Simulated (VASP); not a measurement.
# NbAs$_{2}$: efg calculation (part 1 of 2)

System: NbAs$_{2}$ (C2/m, 6 atoms in the cell).
Method: Kohn-Sham DFT of a periodic cell, PBE, VASP PAW PBE potentials, recommended, no spin polarisation (VASP 6.6.1).

The structure derives from an entry of the Crystallography Open Database. It belongs to a series of runs on one base structure; here: datasets made for the crystal in place of LAPW.

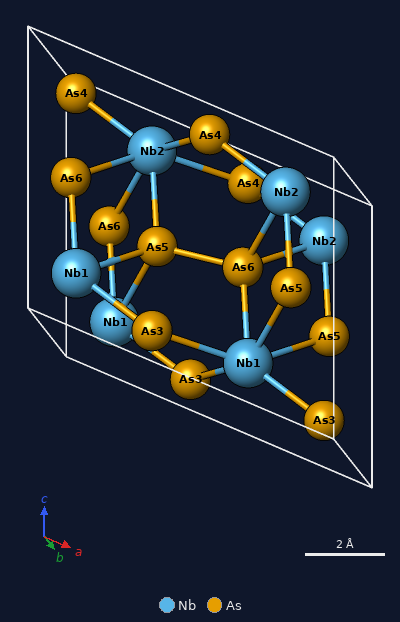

Figure 1. The structure as given in the input (ball-and-stick view of the cell 2 times as large as that of the calculation, set on its symmetry axes, seen at an oblique angle; atoms are numbered from 1 in the order of the input).

### INCAR
```
PREC     = Accurate       # precision mode
ENCUT    = 520            # plane-wave cutoff, eV
EDIFF    = 1E-8           # SCF threshold, eV
ISMEAR   = -1             # smearing method
SIGMA    = 0.05           # smearing width, eV
LREAL    = F              # projectors in reciprocal space
LASPH    = T              # aspherical terms in the spheres
NELM     = 100            # most SCF steps
ALGO     = Fast           # electronic algorithm
ISIF     = 2              # what is computed and relaxed
LWAVE    = F              # write WAVECAR
LCHARG   = F              # write CHGCAR
GGA      = PE             # functional
LEFG     = T            
NBANDS   = 32             # bands
```

### KPOINTS
```
Automatic mesh
0
Gamma
  9 9 4
```

### POSCAR
```
NbAs2
1.0
    4.6840000000     -1.6980000000      0.0000000000
    4.6840000000      1.6980000000      0.0000000000
   -3.8309300000      0.0000000000      6.7932600000
Nb As
2 4
Direct
    0.1574000000      0.1574000000      0.1965000000
    0.8426000000      0.8426000000      0.8035000000
    0.4059000000      0.4059000000      0.1084000000
    0.5941000000      0.5941000000      0.8916000000
    0.8600000000      0.8600000000      0.4720000000
    0.1400000000      0.1400000000      0.5280000000
```

Machine: 1 thread of Intel Xeon (Granite Rapids), 64 GiB of memory available, shared host.

Launch command:
```bash
cat potpaw_PBE.64/Nb_sv/POTCAR potpaw_PBE.64/As/POTCAR > POTCAR
mpirun -np 1 vasp_std > vasp.out
```

### OSZICAR
```
N       E                     dE             d eps       ncg     rms          rms(c)
DAV:   1     0.392872090731E+03    0.39287E+03   -0.22790E+04  6080   0.136E+03
DAV:   2    -0.106884344971E+02   -0.40356E+03   -0.38870E+03  7848   0.454E+02
DAV:   3    -0.411719241035E+02   -0.30483E+02   -0.29662E+02  9608   0.968E+01
DAV:   4    -0.440006006841E+02   -0.28287E+01   -0.28121E+01 10152   0.253E+01
DAV:   5    -0.440559778231E+02   -0.55377E-01   -0.55325E-01  9424   0.348E+00    0.113E+01
RMM:   6    -0.424445768444E+02    0.16114E+01   -0.65720E+00  8948   0.135E+01    0.377E+00
RMM:   7    -0.423187015442E+02    0.12588E+00   -0.86003E-01  9972   0.420E+00    0.231E+00
RMM:   8    -0.423142697442E+02    0.44318E-02   -0.29600E-01 10445   0.235E+00    0.642E-01
RMM:   9    -0.423223756045E+02   -0.81059E-02   -0.12045E-01 10731   0.134E+00    0.414E-01
RMM:  10    -0.423233848812E+02   -0.10093E-02   -0.33622E-02 10420   0.919E-01    0.152E-01
RMM:  11    -0.423249061821E+02   -0.15213E-02   -0.20996E-02 11461   0.593E-01    0.740E-02
RMM:  12    -0.423256875732E+02   -0.78139E-03   -0.85536E-03 11332   0.359E-01    0.366E-02
RMM:  13    -0.423262141617E+02   -0.52659E-03   -0.53732E-03 11758   0.236E-01    0.375E-02
RMM:  14    -0.423264631967E+02   -0.24904E-03   -0.23798E-03 11615   0.160E-01    0.786E-02
RMM:  15    -0.423265852541E+02   -0.12206E-03   -0.13365E-03 11603   0.116E-01    0.877E-02
RMM:  16    -0.423266409869E+02   -0.55733E-04   -0.63935E-04 11730   0.903E-02    0.770E-02
RMM:  17    -0.423266769521E+02   -0.35965E-04   -0.40939E-04 11783   0.698E-02    0.731E-02
RMM:  18    -0.423266978922E+02   -0.20940E-04   -0.21565E-04 11990   0.497E-02    0.767E-02
RMM:  19    -0.423267122373E+02   -0.14345E-04   -0.13768E-04 11679   0.385E-02    0.839E-02
RMM:  20    -0.423267116836E+02    0.55365E-06   -0.68515E-05 11550   0.359E-02    0.686E-02
RMM:  21    -0.423267123519E+02   -0.66827E-06   -0.49339E-05 11553   0.282E-02    0.598E-02
RMM:  22    -0.423267105118E+02    0.18401E-05   -0.25073E-05 11460   0.257E-02    0.436E-02
RMM:  23    -0.423267098153E+02    0.69651E-06   -0.23141E-05 11119   0.294E-02    0.203E-02
RMM:  24    -0.423267114657E+02   -0.16504E-05   -0.12797E-05 11218   0.211E-02    0.701E-03
RMM:  25    -0.423267128947E+02   -0.14290E-05   -0.66208E-06 11253   0.128E-02    0.642E-03
RMM:  26    -0.423267136391E+02   -0.74439E-06   -0.35348E-06 10330   0.799E-03    0.771E-03
RMM:  27    -0.423267139431E+02   -0.30406E-06   -0.22826E-06 10049   0.562E-03    0.750E-03
RMM:  28    -0.423267141918E+02   -0.24864E-06   -0.12827E-06  8829   0.461E-03    0.747E-03
RMM:  29    -0.423267147287E+02   -0.53691E-06   -0.11768E-06 10254   0.505E-03    0.859E-03
RMM:  30    -0.423267151733E+02   -0.44465E-06   -0.67699E-07  9198   0.474E-03    0.103E-02
RMM:  31    -0.423267152482E+02   -0.74846E-07   -0.52177E-07  8866   0.384E-03    0.996E-03
RMM:  32    -0.423267154183E+02   -0.17008E-06   -0.39912E-07  9275   0.390E-03    0.979E-03
RMM:  33    -0.423267150293E+02    0.38895E-06   -0.36581E-07  9463   0.428E-03    0.701E-03
RMM:  34    -0.423267146717E+02    0.35759E-06   -0.46279E-07 10191   0.522E-03    0.380E-03
RMM:  35    -0.423267144973E+02    0.17446E-06   -0.30739E-07  9647   0.425E-03    0.158E-03
RMM:  36    -0.423267144842E+02    0.13073E-07   -0.15911E-07  7447   0.297E-03    0.981E-04
RMM:  37    -0.423267144830E+02    0.11796E-08   -0.10337E-07  7754   0.251E-03    0.902E-04
RMM:  38    -0.423267145095E+02   -0.26534E-07   -0.10672E-07  6955   0.224E-03    0.114E-03
RMM:  39    -0.423267145099E+02   -0.38017E-09   -0.60446E-08  6789   0.210E-03
   1 F= -.42326715E+02 E0= -.42324285E+02  d E =-.485833E-02
```

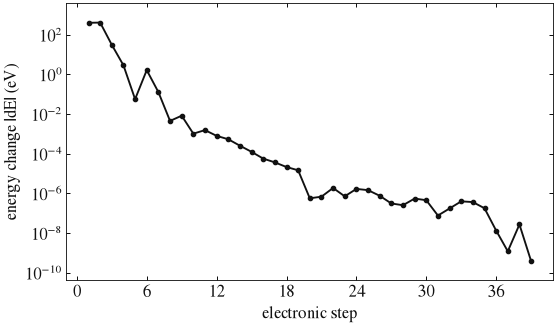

Figure 2. Convergence of the self-consistent field: energy change |dE| against the electronic step. It takes 39 electronic steps. The density is held fixed in the first few steps, and dE rises again when its update begins.

### Parts of OUTCAR
```
PREC = Accurate
   ENCUT = 520
   EDIFF = 1E-8
   ISMEAR = -1
   LREAL = F
   LASPH = T
   NELM = 100
   ISIF = 2
   GGA = PE

 ion  position               nearest neighbor table
   1  0.157  0.157  0.197-   5 2.66   5 2.66   6 2.67   3 2.70   3 2.70   3 2.73   4 2.74   4 2.74
                             2 3.04
   2  0.843  0.843  0.803-   6 2.66   6 2.66   5 2.67   4 2.70   4 2.70   4 2.73   3 2.74   3 2.74
                             1 3.04
   3  0.406  0.406  0.108-   1 2.70   1 2.70   1 2.73   2 2.74   2 2.74
   4  0.594  0.594  0.892-   2 2.70   2 2.70   2 2.73   1 2.74   1 2.74
   5  0.860  0.860  0.472-   6 2.44   1 2.66   1 2.66   2 2.67   6 2.86   6 2.86
   6  0.140  0.140  0.528-   5 2.44   2 2.66   2 2.66   1 2.67   5 2.86   5 2.86

  LATTYP: Found a base centered monoclinic cell.
 ALAT       =     9.3680000000
 B/A-ratio  =     0.3625106746
 C/A-ratio  =     0.8325149793
 COS(beta)  =    -0.4912078266

  Lattice vectors:

 A1 = (   4.6840000000,  -1.6980000000,   0.0000000000)
 A2 = (   4.6840000000,   1.6980000000,   0.0000000000)
 A3 = (  -3.8309300000,   0.0000000000,   6.7932600000)

Analysis of symmetry for initial positions (statically):
=====================================================================
 Subroutine PRICEL returns:
 Original cell was already a primitive cell.

 Routine SETGRP: Setting up the symmetry group for a
 base centered monoclinic supercell.

 Subroutine GETGRP returns: Found  4 space group operations
 (whereof  4 operations were pure point group operations)
 out of a pool of  4 trial point group operations.

The static configuration has the point symmetry C_2h.

Analysis of symmetry for dynamics (positions and initial velocities):
=====================================================================
 Subroutine PRICEL returns:
 Original cell was already a primitive cell.

 Routine SETGRP: Setting up the symmetry group for a
 base centered monoclinic supercell.

 Subroutine GETGRP returns: Found  4 space group operations
 (whereof  4 operations were pure point group operations)
 out of a pool of  4 trial point group operations.

The dynamic configuration has the point symmetry C_2h.

 Subroutine INISYM returns: Found  4 space group operations
 (whereof  4 operations are pure point group operations),
 and found     1 'primitive' translations

----------------------------------------------------------------------------------------

                                     Primitive cell

  volume of cell :     108.0595

  direct lattice vectors                    reciprocal lattice vectors
     4.684000000 -1.698000000  0.000000000     0.106746371 -0.294464075  0.060197589
     4.684000000  1.698000000  0.000000000     0.106746371  0.294464075  0.060197589
    -3.830930000  0.000000000  6.793260000     0.000000000  0.000000000  0.147204729

  length of vectors
     4.982274581  4.982274581  7.799000326     0.318947690  0.318947690  0.147204729

  position of ions in fractional coordinates (direct lattice)
     0.157400000  0.157400000  0.196500000
     0.842600000  0.842600000  0.803500000
     0.405900000  0.405900000  0.108400000
     0.594100000  0.594100000  0.891600000
     0.860000000  0.860000000  0.472000000
     0.140000000  0.140000000  0.528000000

  ion indices of the primitive-cell ions
   primitive index   ion index
                 1           1
                 2           2
                 3           3
                 4           4
                 5           5
                 6           6

----------------------------------------------------------------------------------------

 KPOINTS: Automatic mesh

Automatic generation of k-mesh.
 Grid dimensions read from file:
 generate k-points for:    9    9    4

 Generating k-lattice:

  Cartesian coordinates                     Fractional coordinates (reciprocal lattice)
     0.011860708 -0.032718231  0.006688621     0.111111111  0.000000000  0.000000000
     0.011860708  0.032718231  0.006688621     0.000000000  0.111111111  0.000000000
     0.000000000  0.000000000  0.036801182     0.000000000  0.000000000  0.250000000

  Length of vectors
     0.035438632  0.035438632  0.036801182

  Shift w.r.t. Gamma in fractional coordinates (k-lattice)
     0.000000000  0.000000000  0.000000000

 Subroutine IBZKPT returns following result:
 ===========================================

 Found     95 irreducible k-points:

 Following reciprocal coordinates:
            Coordinates               Weight
  0.000000  0.000000  0.000000      1.000000
  0.111111 -0.000000  0.000000      4.000000
  0.222222  0.000000  0.000000      4.000000
  0.333333 -0.000000  0.000000      4.000000
  0.444444  0.000000  0.000000      4.000000
  0.111111  0.111111  0.000000      2.000000
  0.222222  0.111111  0.000000      4.000000
  0.333333  0.111111  0.000000      4.000000
  0.444444  0.111111  0.000000      4.000000
 -0.444444  0.111111 -0.000000      4.000000
 -0.333333  0.111111 -0.000000      4.000000
 -0.222222  0.111111 -0.000000      4.000000
 -0.111111  0.111111  0.000000      2.000000
  0.222222  0.222222  0.000000      2.000000
  0.333333  0.222222  0.000000      4.000000
  0.444444  0.222222  0.000000      4.000000
 -0.444444  0.222222 -0.000000      4.000000
 -0.333333  0.222222  0.000000      4.000000
 -0.222222  0.222222  0.000000      2.000000
  0.333333  0.333333  0.000000      2.000000
  0.444444  0.333333  0.000000      4.000000
 -0.444444  0.333333 -0.000000      4.000000
 -0.333333  0.333333  0.000000      2.000000
  0.444444  0.444444  0.000000      2.000000
 [... further k-points ...]
   k-points           NKPTS =     95   k-points in BZ     NKDIM =     95   number of bands    NBANDS=     32
   number of dos      NEDOS =    301   number of ions     NIONS =      6
   total plane-waves  NPLWV =  96000
   dimension x,y,z NGX =    40 NGY =   40 NGZ =   60
   dimension x,y,z NGXF=    80 NGYF=   80 NGZF=  120
   ions per type =               2   4
   NGX,Y,Z   is equivalent  to a cutoff of  13.35, 13.35, 12.79 a.u.
   NGXF,Y,Z  is equivalent  to a cutoff of  26.69, 26.69, 25.58 a.u.
 SYSTEM =  unknown system
   PREC   = accura    normal or accurate (medium, high low for compatibility)
   ISTART =      0    job   : 0-new  1-cont  2-samecut
   ICHARG =      2    charge: 1-file 2-atom 10-const
   ISPIN  =      1    spin polarized calculation?
   LNONCOLLINEAR =      F non collinear calculations
   LSORBIT =      F    spin-orbit coupling
   LASPH  =      T    aspherical Exc in radial PAW
   ENCUT  =  520.0 eV  38.22 Ry    6.18 a.u.   9.26  9.26 14.50*2*pi/ulx,y,z
   NELM   =    100;   NELMIN=  2; NELMDL= -5     # of ELM steps
   EDIFF  = 0.1E-07   stopping-criterion for ELM
   LREAL  =      F    real-space projection
   EDIFFG = 0.1E-06   stopping-criterion for IOM
   NSW    =      0    number of steps for IOM
   IBRION =     -1    ionic relax: 0-MD 1-quasi-New 2-CG
   NFREE  =      0    steps in history (QN), initial steepest desc. (CG)
   ISIF   =      2    stress and relaxation
   ISYM   =      2    0-nonsym 1-usesym 2-fastsym
   POTIM  = 0.5000    time-step for ionic-motion
   TEBEG  =    0.0;   TEEND  =   0.0 temperature during run
   PSTRESS=    0.0 pullay stress
   NELECT =      46.0000    total number of electrons
   NUPDOWN=      -1.0000    fix difference up-down
   EMIN   =  10.00;   EMAX   =-10.00  energy-range for DOS
   EFERMI =   0.00;   METHOD = LEGACY
   ISMEAR =    -1;   SIGMA  =   0.05  broadening in eV -4-tet -1-fermi 0-gaus
   EFERMI_NEDOS =   21; number of points for ismear=-14 and -15
   IALGO  =     68    algorithm
   IMIX   =      4    mixing-type and parameters
     AMIX     =   0.40;   BMIX     =  1.00
     AMIX_MAG =   1.60;   BMIX_MAG =  1.00
  volume/ion in A,a.u.               =      18.01       121.54
  Fermi-wavevector in a.u.,A,eV,Ry     =   1.231515  2.327227 20.635006  1.516630
  Thomas-Fermi vector in A             =   2.366322
   LORBIT       =      0    0 simple, 1 ext, 2 COOP (PROOUT), +10 PAW based schemes
   GGA     = PE    functional components
   LHFCALC =     F    Hartree Fock is set to
   AEXX    =    0.0000 exact exchange contribution
   IVDW    =     0    specifies the selected vdW correction
   LEPSILON=     F    determine dielectric tensor
   LRPA    =     F    only Hartree local field effects (RPA)
 non-spin polarized calculation
 RMM-DIIS sequential band-by-band and
  energy-cutoff  :      520.00
  volume of cell :      108.06
 maximum number of plane-waves:      2930
 NGX is ok and might be reduce to    40
   NGX = 19   NGY = 19   NGZ = 29

 number of electron      46.0000000 magnetization

 Free energy of the ion-electron system (eV)
  ---------------------------------------------------
  ext. energy  EPLUGINS =         0.00000000
  ---------------------------------------------------
  free energy    TOTEN  =       -42.32671451 eV
```

Cost: the VASP run behind this (6 atoms in its input) took 16 min of wall time on one MPI rank of Intel Xeon 6975P-C (Granite Rapids). The machine was shared, so the time is rough.
